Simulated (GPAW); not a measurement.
# S K ELNES/XANES of BaS (Fm-3m) from DFT

Aim: the near-edge shape at the S K edge of BaS (Fm-3m), and what the core hole does to it.

Calculated with GPAW 26.7.0; X-ray absorption from dipole matrix elements to empty bands, plane-wave PAW PBE.

### Step 1. The structure

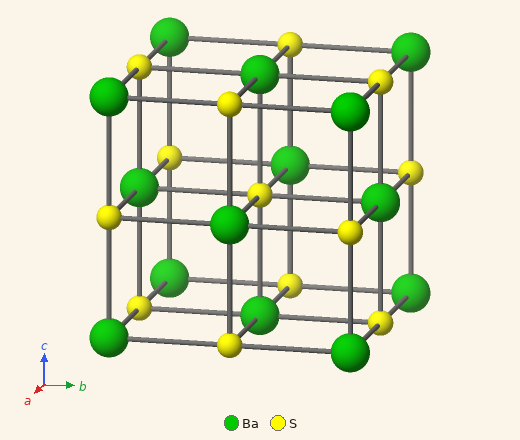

Start, viewed slightly off an axis; barium green, sulfur yellow. This picture shows the conventional cell, with its axes. Some periodic images of atoms are drawn too.

### Step 2. Ground state of the crystal

A plain self-consistent run shows whether there is a gap, which decides the set-up of the core-hole run.

File scf.py:

```python
import numpy as np
from ase import Atoms
from ase.parallel import parprint, paropen
from gpaw import GPAW, PW, FermiDirac, Mixer, MixerDif, setup_paths
from gpaw.test import gen
setup_paths.insert(0, '.')
gen('S', name='nch1s', xcname='PBE', corehole=(1, 0, 0), write_xml=True)
from gpaw.mpi import world
world.barrier()

atoms = Atoms('BaS',
    cell=[[0, 3.19375, 3.19375],
     [3.19375, 0, 3.19375],
     [3.19375, 3.19375, 0]],
    scaled_positions=[[0, 0, 0],
     [0.5, 0.5, 0.5]],
    pbc=True)
atoms.calc = calc = GPAW(legacy_gpaw=True, mode=PW(430), xc='PBE', setups={1: 'nch1s'},
    kpts={'size': (7, 7, 7), 'gamma': True}, occupations=FermiDirac(0.05),
    charge=0, mixer=Mixer(0.1, 5, 50), maxiter=150,
    convergence={'density': 0.0001}, txt='scf.txt')
energy = atoms.get_potential_energy() + calc.get_reference_energy()
ef = calc.get_fermi_level()
out = dict(energy=energy, fermi=ef, forces=atoms.get_forces().tolist())
parprint(f'all-electron energy {energy:.4f} eV, Fermi level {ef:.4f} eV')
ev = np.array([[calc.get_eigenvalues(k, s) for k in range(len(calc.get_ibz_k_points()))] for s in range(calc.get_number_of_spins())])
out['homo'], out['lumo'], out['counts'] = ev[ev < ef].max(), ev[ev > ef].min(), sorted(set((ev < ef).sum((0, 2)).tolist()))
out['filled'] = (ev[:, 0] < ef).sum(1).tolist()
import json
with paropen('out.json', 'w') as f:
    json.dump(out, f)
```

On the command line:

```
$ OMP_NUM_THREADS=1 mpirun -n 4 gpaw python scf.py
```

Numbers of over 12 decimals in the logs are rounded to 6 here.

Log:

```text
Input parameters:
  convergence: {density: 0.0001}
  kpts: {gamma: True,
         size: (7, 7, 7)}
  maxiter: 150
  mixer: {backend: pulay,
          beta: 0.1,
          method: separate,
          nmaxold: 5,
          weight: 50}
  mode: {ecut: 430.0,
         name: pw}
  occupations: {fixmagmom: False,
                name: fermi-dirac,
                width: 0.05}
  setups: {1: nch1s}
  xc: PBE

Initialize ...

[... PAW data sets ...]

Reference energy: -232135.462710  # eV

Spin-paired calculation

[... convergence settings ...]
Symmetries present (total): 48
  [... symmetry matrices ...]

343 k-points: 7 x 7 x 7 Monkhorst-Pack grid
20 k-points in the irreducible part of the Brillouin zone
       k-points in crystal coordinates                weights
   0:     0.00000000    0.00000000    0.00000000          1/343
   1:     0.14285714    0.14285714    0.00000000          6/343
   2:     0.14285714    0.14285714    0.14285714          8/343
   3:     0.28571429    0.14285714    0.14285714         12/343
   4:     0.28571429    0.28571429    0.00000000          6/343
   5:     0.28571429    0.28571429    0.14285714         24/343
   6:     0.28571429    0.28571429    0.28571429          8/343
   7:     0.42857143   -0.28571429   -0.28571429         12/343
   8:     0.42857143    0.28571429   -0.42857143         48/343
   9:     0.42857143    0.28571429   -0.28571429         24/343
          ...
  19:     0.42857143    0.42857143    0.42857143          8/343

Wave functions: Plane wave expansion
  Cutoff energy: 430.000 eV
  Number of coefficients (min, max): 1315, 1363
  Pulay-stress correction: 0.000000 eV/Ang^3 (de/decut=0.000000)
  Using FFTW library
  Wavefunction extrapolation:
    Improved wavefunction reuse through dual PAW basis

Occupation numbers: Fermi-Dirac:
  width: 0.0500  # eV

Eigensolver
   Davidson(niter=2)

Densities:
  Coarse grid: 24*24*24 grid
  Fine grid: 48*48*48 grid
  Total Charge: 0.000000

Density mixing:
  Method: separate
  Backend: pulay
  Linear mixing parameter: 0.1
  old densities: 5
  Width of damping distribution: 1.1
  Damping of long wavelength oscillations: 50

[... Hamiltonian set-up ...]
Number of atoms: 2
Number of atomic orbitals: 9
Number of bands in calculation: 9
Number of valence electrons: 16
Bands to converge: occupied

... initialized

Initializing position-dependent things.

Density initialized from atomic densities
Creating initial wave functions:
  9 bands from LCAO basis set

                 S

       Ba

Atomic positions and initial magnetic moments

Positions:
   0 Ba     0.000000    0.000000    0.000000    ( 0.0000,  0.0000,  0.0000)
   1 S      3.193750    3.193750    3.193750    ( 0.0000,  0.0000,  0.0000)

Unit cell:
           periodic     x           y           z      points  spacing
  1. axis:    yes    0.000000    3.193750    3.193750    24     0.1537
  2. axis:    yes    3.193750    0.000000    3.193750    24     0.1537
  3. axis:    yes    3.193750    3.193750    0.000000    24     0.1537

  Lengths:   4.516645   4.516645   4.516645
  Angles:   60.000000  60.000000  60.000000

Effective grid spacing dv^(1/3) = 0.1677

iter:   1   -10.545050
iter:   2   -10.350241   -1.32  -0.97
iter:   3   -10.125125   -1.38  -1.08
iter:   4   -10.195947   -1.55  -1.35
iter:   5   -10.152892   -2.35  -1.58
iter:   6   -10.158555   -2.89  -2.33
iter:   7   -10.154876c  -3.10  -2.21
iter:   8   -10.154758c  -4.57  -2.68
iter:   9   -10.154961c  -4.85  -2.69
iter:  10   -10.154490c  -4.53  -2.59
iter:  11   -10.154457c  -5.01  -3.03
iter:  12   -10.154513c  -4.76  -3.43
iter:  13   -10.154457c  -5.42  -3.12
iter:  14   -10.154461c  -5.60  -3.80
iter:  15   -10.154458c  -5.81  -3.57
iter:  16   -10.154458c  -6.03  -3.80
iter:  17   -10.154457c  -7.65c -3.80
iter:  18   -10.154456c  -7.08  -3.97
iter:  19   -10.154456c  -7.76c -4.59c

Converged after 19 iterations.

Dipole moment: (0.000000, -0.000000, -0.000000) |e|*Ang

Energy contributions relative to reference atoms: (reference = -232135.462710)

Kinetic:        +11.558480
Potential:      -10.065153
External:        +0.000000
XC:             -11.595978
Entropy (-ST):   -0.000000
Local:           -0.051805
SIC:             +0.000000
--------------------------
Free energy:    -10.154456
Extrapolated:   -10.154456

Showing only first 2 kpts
 Kpt  Band  Eigenvalues  Occupancy
  0     6      4.86126    2.00000
  0     7      4.86126    2.00000
  0     8      8.48292    0.00000

  1     6      4.76948    2.00000
  1     7      4.76948    2.00000
  1     8      9.02523    0.00000

Fermi level: 6.10768

Gap: 2.560 eV
Transition (v -> c):
  (s=0, k=0, n=7, [0.00, 0.00, 0.00]) -> (s=0, k=15, n=8, [0.43, 0.43, -0.14])
Direct/indirect transitions are different
Direct gap: 2.878 eV
Transition at: (s=0, k=15, n=7, [0.43, 0.43, -0.14])

Forces in eV/Ang:
  0 Ba    0.00000    0.00000    0.00000
  1 S     0.00000    0.00000   -0.00000
Scalar-relativistic atomic PBE calculation for S (Sulfur, Z=16)
Core hole in 1s state (1s occupation: 2.0)
450 radial gridpoints.
|------------------------------------------------|
|------------------------------------------------|
[... the atom generator's iteration count ...]

Energy contributions:
-------------------------
Kinetic:     +400.475044
XC:           -25.464799
Potential:   -774.020431
-------------------------
Total:       -399.010186

state      eigenvalue         ekin         rmax
-----------------------------------------------
1s^2.0 :   -88.400017   122.217219        0.063
2s^2.0 :    -7.779192    18.562705        0.388
2p^6.0 :    -5.751522    17.633089        0.326
3s^2.0 :    -0.634076     2.729428        1.412
3p^4.0 :    -0.257545     1.914451        1.605
-----------------------------------------------
(units: Bohr and Hartree)

Generating PAW setup
Kinetic energy of the core from tauc = 388.45302198035
Cutoffs:
rc(s)=1.840
rc(p)=1.850
rc(d)=1.700
rc(vbar)=1.720
rc(comp)=1.430
rc(nct)=1.850

Kinetic energy of the core states: 387.358382
Charge: 0.0
Core electrons: 10.0
Valence electrons: 6.0
Pseudo-core charge: 0.058697
Shape function alpha=4.890
Pseudo-electron charge 6.443685
state    eigenvalue         norm
--------------------------------
3s(2) :    -0.634076     1.192540
*s    :     0.365924
3p(4) :    -0.257545     0.999977
*p    :     0.742455
*d    :     0.000000
--------------------------------

Diagonalizing with gridspacing h=0.050

state   all-electron     PAW
-------------------------------
3s:      -0.634076    -0.634693
3p:      -0.257545    -0.257957
*d:                    0.042231
*f:                    0.074234
-------------------------------
all-electron energy -232145.6172 eV, Fermi level 6.1077 eV
```

Elapsed: 4.3 s, on 4 MPI ranks of Arm Neoverse V2, shared host; peak memory 0.17 GiB; 17 s of CPU time.

The mesh shows a gap of 2.56 eV, so the hole is first treated in a charged cell, without the excited electron.

### Step 3. Spectrum without a core hole, S atom 2

This cheap baseline ignores the attraction of the hole: it shows the absorber's empty states as they are in the ground state. The data set with a hole of occupation 0 only carries the core orbital.

The absorber has 6 Ba at 3.19 Å (octahedral, site symmetry m-3m).

File xas.py:

```python
import numpy as np
from ase import Atoms
from ase.parallel import parprint, paropen
from gpaw import GPAW, PW, FermiDirac, Mixer, MixerDif, setup_paths
from gpaw.test import gen
setup_paths.insert(0, '.')
gen('S', name='nch1s', xcname='PBE', corehole=(1, 0, 0), write_xml=True)
from gpaw.mpi import world
world.barrier()

atoms = Atoms('BaS',
    cell=[[0, 3.19375, 3.19375],
     [3.19375, 0, 3.19375],
     [3.19375, 3.19375, 0]],
    scaled_positions=[[0, 0, 0],
     [0.5, 0.5, 0.5]],
    pbc=True)
atoms.calc = calc = GPAW(legacy_gpaw=True, mode=PW(430), xc='PBE', setups={1: 'nch1s'},
    kpts={'size': (7, 7, 7), 'gamma': True}, occupations=FermiDirac(0.02),
    charge=0, mixer=Mixer(0.1, 5, 50), maxiter=150,
    convergence={'density': 0.0001}, txt='scf.txt')
energy = atoms.get_potential_energy() + calc.get_reference_energy()
ef = calc.get_fermi_level()
out = dict(energy=energy, fermi=ef, forces=atoms.get_forces().tolist())
parprint(f'all-electron energy {energy:.4f} eV, Fermi level {ef:.4f} eV')
ev = np.array([[calc.get_eigenvalues(k, s) for k in range(len(calc.get_ibz_k_points()))] for s in range(calc.get_number_of_spins())])
out['homo'], out['lumo'], out['counts'] = ev[ev < ef].max(), ev[ev > ef].min(), sorted(set((ev < ef).sum((0, 2)).tolist()))
out['filled'] = (ev[:, 0] < ef).sum(1).tolist()

from ase.units import Ha
from gpaw.xas import dipole_matrix_elements
nb = int(calc.get_number_of_electrons() / 2) + 42
top, nb = nb, nb + 8 + nb // 12
nscf = calc.fixed_density(kpts={'size': (4, 4, 4), 'gamma': True}, nbands=nb,
    convergence={'bands': top, 'eigenstates': 1e-5}, maxiter=60, txt='nscf.txt')
cell = atoms.cell.array
ops = [cell.T @ U.T @ np.linalg.inv(cell.T) for U in nscf.wfs.kd.symmetry.op_scc]
filled = [8]  # bands filled in the ground state, by spin
E = np.arange(-25, 34, 0.1)
fwhm = np.interp(E, [4, 25], [0.9, 3.5])
Y, X, zero, highest = 0, 0, 1e9, 1e9
for spin in range(nscf.get_number_of_spins()):
    wfs = nscf.wfs
    A = dipole_matrix_elements(wfs.setups[1])
    eps = np.zeros((wfs.kd.nibzkpts, nb))
    d = np.zeros((3, A.shape[1], wfs.kd.nibzkpts, nb), complex)
    for kpt in wfs.kpt_u:
        if kpt.s == spin and 1 in kpt.P_ani:
            eps[kpt.k] = kpt.eps_n * Ha
            d[:, :, kpt.k] = (kpt.weight * wfs.nspins / 2) ** 0.5 * np.inner(A, kpt.P_ani[1])
    world.sum(eps)
    world.sum(d)
    T = np.einsum('amkn,bmkn->abkn', d, d.conj()).real
    T = sum(np.einsum('ai,ijkn,bj->abkn', R, T, R) for R in ops) / len(ops)
    empty = np.ones_like(eps, bool) & (np.arange(nb) >= filled[spin])
    zero, highest = min(zero, eps[empty].min()), min(highest, eps[:, top - 1].min())
    lines = [(eps, T, empty)] if spin == 0 else lines + [(eps, T, empty)]
for eps, T, empty in lines:
    f = np.einsum('aakn->akn', T).reshape(3, -1)
    x = eps.ravel() - zero
    w = np.interp(x, E, fwhm) / 2.35482
    g = np.exp(-0.5 * ((E[:, None] - x) / w) ** 2) / (w * (2 * np.pi) ** 0.5)
    Y = Y + (f * empty.ravel()) @ g.T
    X = X + (f * ~empty.ravel()) @ g.T
out.update(E=E.round(2).tolist(), xas=Y.tolist(), xes=X.tolist(), zero=zero, valid=highest - zero, nk=len(eps), nb=nb)
for i in range(0, len(E), 10):
    parprint(f'{E[i]:7.2f}', *(f'{v:10.3e}' for v in Y[:, i]))
import json
with paropen('out.json', 'w') as f:
    json.dump(out, f)
```

On the command line:

```
$ OMP_NUM_THREADS=1 mpirun -n 4 gpaw python xas.py
```

Log:

```text
Input parameters:
  convergence: {density: 0.0001}
  kpts: {gamma: True,
         size: (7, 7, 7)}
  maxiter: 150
  mixer: {backend: pulay,
          beta: 0.1,
          method: separate,
          nmaxold: 5,
          weight: 50}
  mode: {ecut: 430.0,
         name: pw}
  occupations: {fixmagmom: False,
                name: fermi-dirac,
                width: 0.02}
  setups: {1: nch1s}
  xc: PBE

Initialize ...

[...]
*p    :     0.742455
*d    :     0.000000
--------------------------------

Diagonalizing with gridspacing h=0.050

state   all-electron     PAW
-------------------------------
3s:      -0.634076    -0.634693
3p:      -0.257545    -0.257957
*d:                    0.042231
*f:                    0.074234
-------------------------------
all-electron energy -232145.6172 eV, Fermi level 5.9077 eV
[...]
32.00  2.910e-06  2.910e-06  2.910e-06
  33.00  3.140e-06  3.140e-06  3.140e-06
[key lines of the parts left out:]
Converged after 19 iterations.
Dipole moment: (0.000000, -0.000000, 0.000000) |e|*Ang
Free energy:    -10.154456
Fermi level: 5.90768
```

It took 6.4 s on 4 MPI ranks; peak memory 0.19 GiB; 25 s of CPU time.

The S K spectrum, S atom 2, no core hole (energy from the lowest empty level; intensity scaled to a mean of 1 over the first 20 eV):

```
E (eV)  intensity
  -2.0       0.00
  -0.5       0.00
   1.0       0.24
   2.5       0.82
   4.0       1.94
   5.5       0.65
   7.0       2.11
   8.5       0.85
  10.0       0.62
  11.5       0.97
  13.0       0.94
  14.5       1.05
  16.0       1.06
  17.5       0.96
  19.0       0.93
  20.5       1.08
  22.0       1.23
  23.5       0.91
  25.0       0.65
  26.5       0.68
  28.0       0.86
  29.5       0.88
  31.0       0.89
```

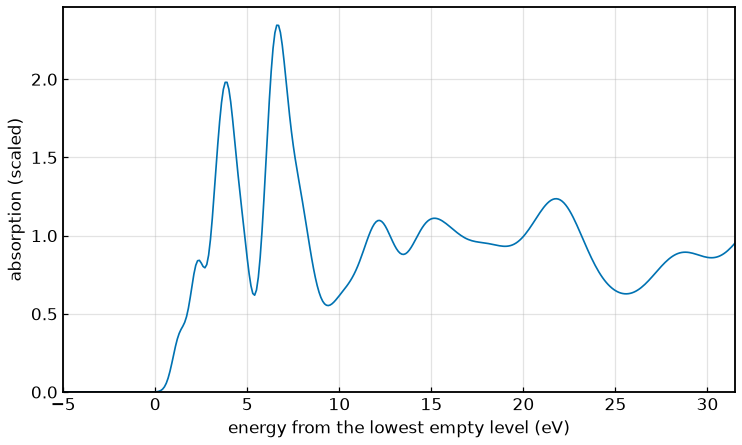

The S K edge, S atom 2, no core hole: main maxima at 3.9, 6.6 and 21.8 eV.

Main maxima below 24 eV (height): 2.4 eV (0.84), 3.9 eV (1.98), 6.6 eV (2.34), 12.2 eV (1.10), 15.2 eV (1.11) and 21.8 eV (1.24). A K edge sees empty p states on the absorber.

The same matrix elements for filled bands give the S K emission of S atom 2 (ground-state approximation; energy from the lowest empty level, largest value 1):

```
E (eV)  emission
 -24.0      0.00
 -22.5      0.00
 -21.0      0.00
 -19.5      0.00
 -18.0      0.00
 -16.5      0.00
 -15.0      0.00
 -13.5      0.01
 -12.0      0.00
 -10.5      0.00
  -9.0      0.00
  -7.5      0.00
  -6.0      0.00
  -4.5      0.02
  -3.0      0.97
  -1.5      0.04
   0.0      0.00
   1.5      0.00
   3.0      0.00
```

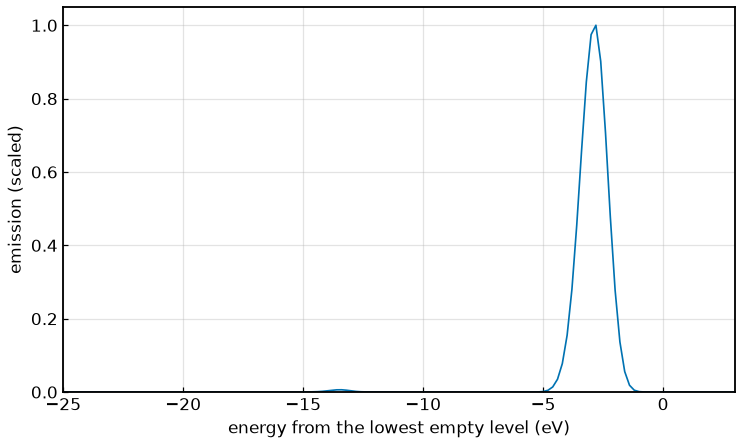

X-ray emission from the filled bands.

Emission maxima: -2.8 eV (1.00).

### Step 4. Reference energy of the supercell

The photon energy needs a difference of total energies, so the cell and mesh of the coming hole run are first run without a hole.

Edit scf.py of step 2 so:

```diff
@@ -10,11 +10,21 @@
 
-atoms = Atoms('BaS',
-    cell=[[0, 3.19375, 3.19375],
-     [3.19375, 0, 3.19375],
-     [3.19375, 3.19375, 0]],
+atoms = Atoms('Ba6S6',
+    cell=[[3.19375, 3.19375, 6.3875],
+     [6.3875, -3.19375, 3.19375],
+     [3.19375, 6.3875, -3.19375]],
     scaled_positions=[[0, 0, 0],
-     [0.5, 0.5, 0.5]],
+     [0.16666667, 0.16666667, 0.5],
+     [0.33333333, 0.33333333, 0],
+     [0.5, 0.5, 0.5],
+     [0.66666667, 0.66666667, 0],
+     [0.83333333, 0.83333333, 0.5],
+     [0.58333333, 0.08333333, 0.25],
+     [0.75, 0.25, 0.75],
+     [0.91666667, 0.41666667, 0.25],
+     [0.08333333, 0.58333333, 0.75],
+     [0.25, 0.75, 0.25],
+     [0.41666667, 0.91666667, 0.75]],
     pbc=True)
-atoms.calc = calc = GPAW(legacy_gpaw=True, mode=PW(430), xc='PBE', setups={1: 'nch1s'},
-    kpts={'size': (7, 7, 7), 'gamma': True}, occupations=FermiDirac(0.05),
+atoms.calc = calc = GPAW(legacy_gpaw=True, mode=PW(430), xc='PBE', setups={6: 'nch1s'},
+    kpts={'size': (2, 2, 2), 'gamma': True}, occupations=FermiDirac(0.02),
     charge=0, mixer=Mixer(0.1, 5, 50), maxiter=150,
```

On the command line:

```
$ OMP_NUM_THREADS=1 mpirun -n 4 gpaw python scf.py
```

Log:

```text
Input parameters:
  convergence: {density: 0.0001}
  kpts: {gamma: True,
         size: (2, 2, 2)}
  maxiter: 150
  mixer: {backend: pulay,
          beta: 0.1,
          method: separate,
          nmaxold: 5,
          weight: 50}
  mode: {ecut: 430.0,
         name: pw}
  occupations: {fixmagmom: False,
                name: fermi-dirac,
                width: 0.02}
  setups: {6: nch1s}
  xc: PBE

Initialize ...

[...]
3s(2) :    -0.634076     1.192540
*s    :     0.365924
3p(4) :    -0.257545     0.999977
*p    :     0.742455
*d    :     0.000000
--------------------------------

Diagonalizing with gridspacing h=0.050

state   all-electron     PAW
-------------------------------
3s:      -0.634076    -0.634693
3p:      -0.257545    -0.257957
*d:                    0.042231
*f:                    0.074234
-------------------------------
all-electron energy -1392873.6929 eV, Fermi level 5.9077 eV
[key lines of the parts left out:]
Converged after 14 iterations.
Dipole moment: (-0.000000, 0.000000, -0.000000) |e|*Ang
Free energy:    -60.918180
Fermi level: 5.90770
```

Run time: 22 s. Hardware: 4 MPI ranks; peak memory 0.32 GiB; 87 s of CPU time.

Reference energy: -1392873.693 eV with the cores included.

(Part 1 of 3 ends here.)

[Banner, clock and machine lines of the logs are left out without a mark of their own.]

[Logs are printed without paths, hosts, clocks, repeated set-up lines and the standing remarks that a program may print on its own settings, such as how far it seeks lower states.]

[Hosts, paths, dates, database ids (printed as entryN), source tags and the programs' standing remarks are cut or masked in the printed files.]

[Lists of maxima count a maximum above −3 eV only where it reaches 4 % of the highest in the window and stands out from its surroundings by 2 % of it (1.5 % where it reaches 55 %); shoulders and weaker maxima are passed over, and of the rest the first, up to two pre-edge ones and the few strongest are named.]
